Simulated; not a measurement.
# Co: phonon dispersion

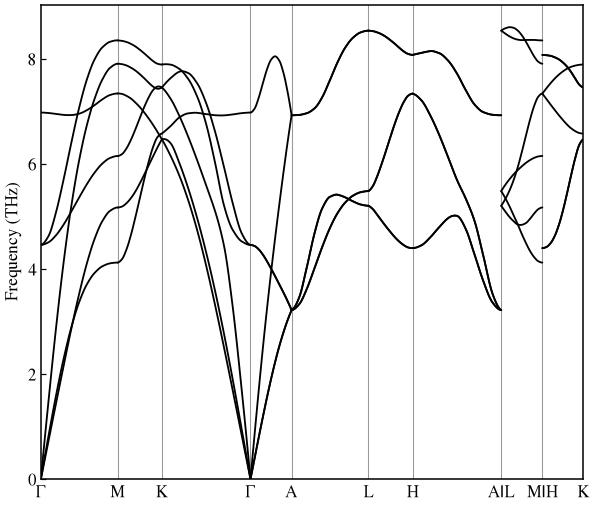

Cobalt (Co) in the hexagonal space group P6₃/mmc, with a = 2.494 Å and c = 4.033 Å. Frequencies computed with PBE by density-functional perturbation theory on 4 × 4 × 4 wavevectors, at the computed lattice constants.

The primitive cell holds two atoms, which makes six branches: three acoustic ones and three optical ones. The highest frequency on these lines is 8.61 THz, between L and M, about 20 % of the way from L. Next to Γ, towards M, the slopes of the three acoustic branches are 3.2, 3.6 and 6.4 km/s; these are the speeds of sound in that direction. Along Γ–A, for example, the two lowest branches coincide: they are the transverse acoustic pair, which reaches 3.22 THz at A.

| point | frequencies (THz) |
| --- | --- |
| Γ | 0.00 (3×), 4.46 (2×), 6.98 |
| M | 4.13, 5.17, 6.15, 7.34, 7.91, 8.36 |
| K | 6.47 (2×), 6.58, 7.46 (2×), 7.90 |
| A | 3.22 (4×), 6.93 (2×) |
| L | 5.21 (2×), 5.49 (2×), 8.54 (2×) |
| H | 4.40 (2×), 7.34 (2×), 8.08 (2×) |

The run is spin-polarised and ferromagnetic; other magnetic orders weren't compared here.

Measured cost: 21 min on 8 threads of Intel Xeon at 2.70GHz, shared host (DFPT phonons, PBE, spin-polarised, Co, 2 atoms, k-mesh 24×24×12, cutoff 420 eV, q-mesh 4×4×4).
